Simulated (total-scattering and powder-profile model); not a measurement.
# Distances between atoms in Ba₂CaMoO₆: the function G(r)

Ba₂CaMoO₆ (space group Fm3̄m, No. 225), with a = 8.380 Å. The reduced pair distribution function G(r) below was computed from this structure for X-rays, with data up to Q = 27 Å⁻¹.

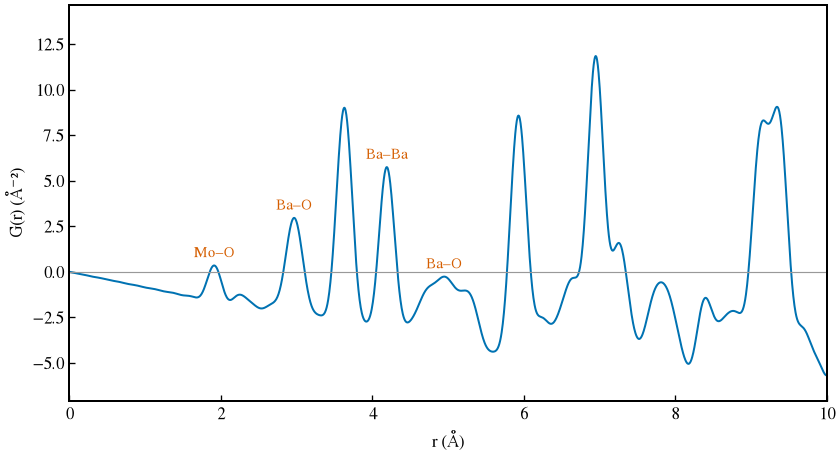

The first peak, at 1.91 Å, comes from Mo–O pairs: in the structure Mo has six O neighbours at 1.91 Å. Next come Ca–O pairs at 2.28 Å. Below the first distance there are no pairs, so G(r) falls along −4πρ₀r, here with ρ₀ = 0.068 atoms/Å³; the ripples on that line and between the peaks come from the cut at Q = 27 Å⁻¹. With X-rays a pair counts by the product of its electrons: Ba–Ba weighs 49 times as much as O–O.
